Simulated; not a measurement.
# H₄N₂O₂W: one molecule under many settings

Aim: run H₄N₂O₂W under a spread of inputs, and see what each costs and gives.

Method: the settings change from run to run; program: unnamed code, Gaussian basis.

## Step 1: The geometry

An earlier PBE0-D4 in a triple-zeta def2 set relaxation fixed the geometry. W takes a core potential in def2 sets; no spin-orbit term is included.

SMILES `[NH2][W]([NH2])(=[O])=[O]`, 9 atoms, charge 0, spin multiplicity 1.

Atoms are counted from 1 here; the program's logs count them from 0.

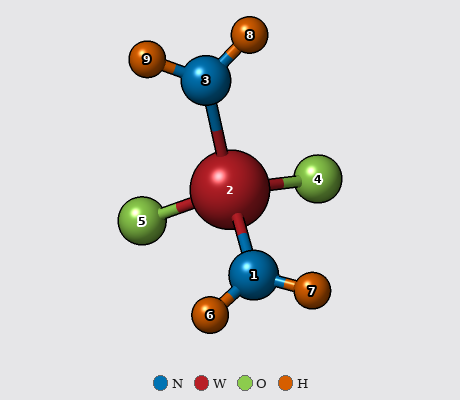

The structure; nitrogen blue, tungsten red, oxygen green, hydrogen orange; atoms are numbered from 1 in the order of the file.

## Step 2: wB97X/ANO-RCC-VTZP

in.yaml

```yaml
crystal:
  periodic: [false, false, false]
  atoms:
    - {symbol: N, position_ang: [-1.093028, 1.224570, -0.336675]}
    - {symbol: W, position_ang: [0.312006, -0.106475, -0.539790]}
    - {symbol: N, position_ang: [0.641192, -1.070374, 1.118398]}
    - {symbol: O, position_ang: [-0.206391, -1.240687, -1.710838]}
    - {symbol: O, position_ang: [1.752463, 0.713082, -0.963984]}
    - {symbol: H, position_ang: [-0.920512, 2.196046, -0.130107]}
    - {symbol: H, position_ang: [-2.060800, 1.058706, -0.564943]}
    - {symbol: H, position_ang: [0.217358, -1.956086, 1.346608]}
    - {symbol: H, position_ang: [1.357713, -0.818773, 1.781340]}
basis:
  gaussian: {orbitals: ANO-RCC-VTZP}
hamiltonian: {xc: {name: wB97X}}
output: {forces: true}
```

Run with:

```bash
dft run in.yaml --threads 4 --pin off --events-out ev --progress --plain --max-ram 10444MiB
```

The log of the run:

```text
Functional definition: wB97X
  name "wB97X"
  cite "Chai & Head-Gordon, J. Chem. Phys. 128, 084106 (2008) doi:10.1063/1.2834918"
  cite "Becke, J. Chem. Phys. 107, 8554 (1997) doi:10.1063/1.475007"
  parameter omega = 0.3/bohr
  parameter cx = 0.157706
  parameter cx1 = 0.726479
  parameter cx2 = 1.04760
  parameter cx3 = -5.70635
  parameter cx4 = 13.2794
  parameter css1 = -4.33879
  parameter css2 = 18.2308
  parameter css3 = -31.7430
  parameter css4 = 17.2901
  parameter cos1 = 2.37031
  parameter cos2 = -11.3995
  parameter cos3 = 6.58405
  parameter cos4 = -3.78132
  # The coefficients of nought are those of the uniform gas.
  exchange = spin_sum(e_x_unif_sr(omega)*poly(b97_u_x, 1 - cx, cx1, cx2, cx3, cx4)) + cx*exact_x_sr(omega)
      + exact_x_lr(omega)
  correlation = spin_sum(e_c_pw_same_spin*poly(b97_u_same, 1, css1, css2, css3, css4))
      + integral(e_c_pw_opposite_spin*poly(b97_u_opposite, 1, cos1, cos2, cos3, cos4))
2321 factors; their error is unknown
388 factors; integrals over basis functions are off by at most 8.2e-6 eV
mean field evaluation 1: about -446493.2273 eV, gradient 1.2e2 eV
mean field evaluation 2: about -446419.5093 eV, gradient 2.8e2 eV
mean field evaluation 4: about -446514.4707 eV, gradient 1.0e1 eV
mean field evaluation 8: about -446514.5772 eV, gradient 6.8e-2 eV
mean field evaluation 16: about -446514.9018 eV, gradient 7.4e-4 eV
mean field -446514.90182750 eV, -16409.1199834896 hartree, gradient 1.8e-5 eV, S^2 0.000000; 0 other end points of the search recorded, 0 dependent functions left out
the calculation of the forces begins
reference -446514.90176696 eV, -16409.1199812648 hartree; 54, 54 occupied and 226, 226 virtual orbitals, 2321 factors
Total energy: -446514.90176696 eV, -16409.1199812648 hartree
Relativity: scalar
Atom 0 at    -1.093028     1.224570    -0.336675 Å, force     0.089999    -0.082811    -0.019723 eV/Å
Atom 1 at     0.312006    -0.106475    -0.539790 Å, force     0.281494    -0.095934    -0.486931 eV/Å
Atom 2 at     0.641192    -1.070374     1.118398 Å, force    -0.015932     0.057391    -0.108573 eV/Å
Atom 3 at    -0.206391    -1.240687    -1.710838 Å, force     0.222143     0.483599     0.497954 eV/Å
Atom 4 at     1.752463     0.713082    -0.963984 Å, force    -0.613662    -0.350071     0.179333 eV/Å
Atom 5 at    -0.920512     2.196046    -0.130107 Å, force    -0.016668    -0.074132    -0.016330 eV/Å
Atom 6 at    -2.060800     1.058706    -0.564943 Å, force     0.073848     0.016148     0.018205 eV/Å
Atom 7 at     0.217358    -1.956086     1.346608 Å, force     0.034656     0.068056    -0.014728 eV/Å
Atom 8 at     1.357713    -0.818773     1.781340 Å, force    -0.055878    -0.022247    -0.049207 eV/Å
Dipole moment:    -0.459883     0.156935     0.795630 e Å
```

Run time: 46 s. Hardware: 4 threads of Arm Neoverse V1, shared host; peak memory 2.1 GiB.

Largest force 0.729 eV/Å, dipole 4.48 D.

## Step 3: revPBE/def2-SVP

Set apart from the defaults: D3(BJ) with three-body dispersion, high accuracy.

in.yaml, as its differences from that of step 2:

```diff
@@ -13,4 +13,5 @@
 basis:
-  gaussian: {orbitals: ANO-RCC-VTZP}
-hamiltonian: {xc: {name: wB97X}}
+  gaussian: {orbitals: def2-SVP}
+hamiltonian: {xc: {name: revPBE}, dispersion: d3bjatm}
+accuracy: high
 output: {forces: true}
```

Launched as before.

The log of the run:

```text
Functional definition: revPBE
  name "revPBE"
  cite "Zhang & Yang, Phys. Rev. Lett. 80, 890 (1998) doi:10.1103/PhysRevLett.80.890"
  cite "Perdew, Burke & Ernzerhof, Phys. Rev. Lett. 77, 3865 (1996) doi:10.1103/PhysRevLett.77.3865"
  parameter kappa = 1.245
  parameter beta = 0.06672455060314922
  exchange = pbe_x(kappa = kappa, mu = beta*pi^2/3)
  correlation = pbe_c(beta = beta)
2528 factors; integrals over basis functions are off by at most 1.2e-8 eV
mean field evaluation 1: about -8937.7146 eV, gradient 1.2e2 eV
mean field evaluation 2: about -8730.8127 eV, gradient 3.1e2 eV
mean field evaluation 4: about -8962.6070 eV, gradient 2.9e1 eV
mean field evaluation 8: about -8964.2600 eV, gradient 2.5e-1 eV
mean field evaluation 16: about -8964.2486 eV, gradient 1.5e-4 eV
mean field -8964.24856933 eV, -329.4300587371 hartree, gradient 9.2e-8 eV, S^2 0.000000; 0 other end points of the search recorded, 0 dependent functions left out
the calculation of the forces begins
reference -8964.24857653 eV, -329.4300590014 hartree; 24, 24 occupied and 84, 84 virtual orbitals, 2528 factors
Total energy: -8964.70292387 eV, -329.4467559582 hartree
Atom 0 at    -1.093028     1.224570    -0.336675 Å, force     0.162788    -0.174958     0.030440 eV/Å
Atom 1 at     0.312006    -0.106475    -0.539790 Å, force    -0.453250     0.154793     0.784242 eV/Å
Atom 2 at     0.641192    -1.070374     1.118398 Å, force    -0.080210     0.146636    -0.173432 eV/Å
Atom 3 at    -0.206391    -1.240687    -1.710838 Å, force    -0.442025    -0.985653    -1.027790 eV/Å
Atom 4 at     1.752463     0.713082    -0.963984 Å, force     1.255901     0.707836    -0.380369 eV/Å
Atom 5 at    -0.920512     2.196046    -0.130107 Å, force     0.066652     0.707638     0.162196 eV/Å
Atom 6 at    -2.060800     1.058706    -0.564943 Å, force    -0.712955    -0.069958    -0.135079 eV/Å
Atom 7 at     0.217358    -1.956086     1.346608 Å, force    -0.288270    -0.631941     0.221267 eV/Å
Atom 8 at     1.357713    -0.818773     1.781340 Å, force     0.491370     0.145607     0.518526 eV/Å
Dipole moment:    -0.443147     0.151224     0.766674 e Å
```

Run time: 4.2 s. Hardware: 4 threads of Arm Neoverse V1, shared host.

Largest force 1.491 eV/Å, dipole 4.31 D.

## Step 4: revPBE/def2-TZVPP

Options: D3(BJ) dispersion.

in.yaml, as its differences from that of step 3:

```diff
@@ -13,5 +13,4 @@
 basis:
-  gaussian: {orbitals: def2-SVP}
-hamiltonian: {xc: {name: revPBE}, dispersion: d3bjatm}
-accuracy: high
+  gaussian: {orbitals: def2-TZVPP}
+hamiltonian: {xc: {name: revPBE}, dispersion: d3bj}
 output: {forces: true}
```

Same command.

The log of the run:

```text
Functional definition: revPBE
  name "revPBE"
  cite "Zhang & Yang, Phys. Rev. Lett. 80, 890 (1998) doi:10.1103/PhysRevLett.80.890"
  cite "Perdew, Burke & Ernzerhof, Phys. Rev. Lett. 77, 3865 (1996) doi:10.1103/PhysRevLett.77.3865"
  parameter kappa = 1.245
  parameter beta = 0.06672455060314922
  exchange = pbe_x(kappa = kappa, mu = beta*pi^2/3)
  correlation = pbe_c(beta = beta)
1183 factors; their error is unknown
mean field evaluation 1: about -8942.5470 eV, gradient 1.4e2 eV
mean field evaluation 2: about -8711.3508 eV, gradient 3.5e2 eV
mean field evaluation 4: about -8969.1978 eV, gradient 5.0e1 eV
mean field evaluation 8: about -8973.5929 eV, gradient 3.8e-1 eV
mean field evaluation 16: about -8973.5824 eV, gradient 7.1e-3 eV
mean field -8973.58237883 eV, -329.7730699094 hartree, gradient 1.2e-5 eV, S^2 0.000000; 0 other end points of the search recorded, 0 dependent functions left out
the calculation of the forces begins
reference -8973.58243096 eV, -329.7730718253 hartree; 24, 24 occupied and 212, 212 virtual orbitals, 1183 factors
Total energy: -8974.03715214 eV, -329.7897825202 hartree
Atom 0 at    -1.093028     1.224570    -0.336675 Å, force    -0.103815     0.083874     0.052587 eV/Å
Atom 1 at     0.312006    -0.106475    -0.539790 Å, force    -0.370911     0.126694     0.641783 eV/Å
Atom 2 at     0.641192    -1.070374     1.118398 Å, force    -0.004989    -0.046881     0.135523 eV/Å
Atom 3 at    -0.206391    -1.240687    -1.710838 Å, force    -0.359413    -0.819439    -0.864092 eV/Å
Atom 4 at     1.752463     0.713082    -0.963984 Å, force     1.048066     0.584356    -0.327412 eV/Å
Atom 5 at    -0.920512     2.196046    -0.130107 Å, force     0.026541     0.342364     0.071930 eV/Å
Atom 6 at    -2.060800     1.058706    -0.564943 Å, force    -0.342966    -0.026192    -0.068958 eV/Å
Atom 7 at     0.217358    -1.956086     1.346608 Å, force    -0.131013    -0.306648     0.108867 eV/Å
Atom 8 at     1.357713    -0.818773     1.781340 Å, force     0.238502     0.061872     0.249773 eV/Å
Dipole moment:    -0.429526     0.146576     0.743110 e Å
```

It took 2.6 s on 4 threads of Arm Neoverse V1, shared host.

Largest force 1.244 eV/Å, dipole 4.18 D.

## Step 5: LC-wPBE/def2-TZVPP

Options: atoms shaken by 0.15 Å, relativity set to scalar, high accuracy.

in.yaml

```yaml
crystal:
  periodic: [false, false, false]
  atoms:
    - {symbol: N, position_ang: [-1.217570, 1.075665, -0.143605]}
    - {symbol: W, position_ang: [0.448423, -0.401140, -0.743553]}
    - {symbol: N, position_ang: [0.873515, -0.871137, 1.350346]}
    - {symbol: O, position_ang: [-0.114118, -1.057751, -1.967420]}
    - {symbol: O, position_ang: [1.830939, 0.756652, -1.155954]}
    - {symbol: H, position_ang: [-1.137251, 2.162559, -0.100894]}
    - {symbol: H, position_ang: [-2.132239, 0.951917, -0.525079]}
    - {symbol: H, position_ang: [0.183990, -1.755797, 1.520852]}
    - {symbol: H, position_ang: [1.424553, -0.557072, 1.923569]}
basis:
  gaussian: {orbitals: def2-TZVPP}
hamiltonian: {xc: {name: LC-wPBE}, pseudopotentials: {relativity: scalar}}
accuracy: high
```

Same command.

The log of the run:

```text
Functional definition: LC-wPBE
  name "LC-wPBE"
  cite "Vydrov & Scuseria, J. Chem. Phys. 125, 234109 (2006) doi:10.1063/1.2409292"
  cite "Heyd & Scuseria, J. Chem. Phys. 120, 7274 (2004) doi:10.1063/1.1668634"
  cite "Ernzerhof & Perdew, J. Chem. Phys. 109, 3313 (1998) doi:10.1063/1.476928"
  cite "Perdew, Burke & Ernzerhof, Phys. Rev. Lett. 77, 3865 (1996) doi:10.1103/PhysRevLett.77.3865"
  parent pbe
  parameter omega = 0.4/bohr
  exchange = pbe_x_sr(omega) + exact_x_lr(omega)
  correlation = pbe_c
4138 factors; integrals over basis functions are off by at most 4.9e-8 eV
765 factors; integrals over basis functions are off by at most 2.4e-9 eV
mean field evaluation 1: about -8943.1669 eV, gradient 1.2e2 eV
mean field evaluation 2: about -8840.7043 eV, gradient 2.7e2 eV
mean field evaluation 4: about -8966.1768 eV, gradient 2.5e1 eV
mean field evaluation 8: about -8967.1780 eV, gradient 1.0e0 eV
mean field evaluation 16: about -8967.1653 eV, gradient 2.5e-3 eV
mean field evaluation 32: about -8967.1653 eV, gradient 6.9e-8 eV
mean field -8967.16528841 eV, -329.5372461862 hartree, gradient 6.9e-8 eV, S^2 0.000000; 0 other end points of the search recorded, 0 dependent functions left out
reference -8967.16528841 eV, -329.5372461862 hartree; 24, 24 occupied and 212, 212 virtual orbitals, 4138 factors
Total energy: -8967.16528841 eV, -329.5372461862 hartree
Relativity: scalar
```

Wall time 14 s (4 threads of Arm Neoverse V1, shared host); peak memory 1.7 GiB.

[end of part 1 of 2]
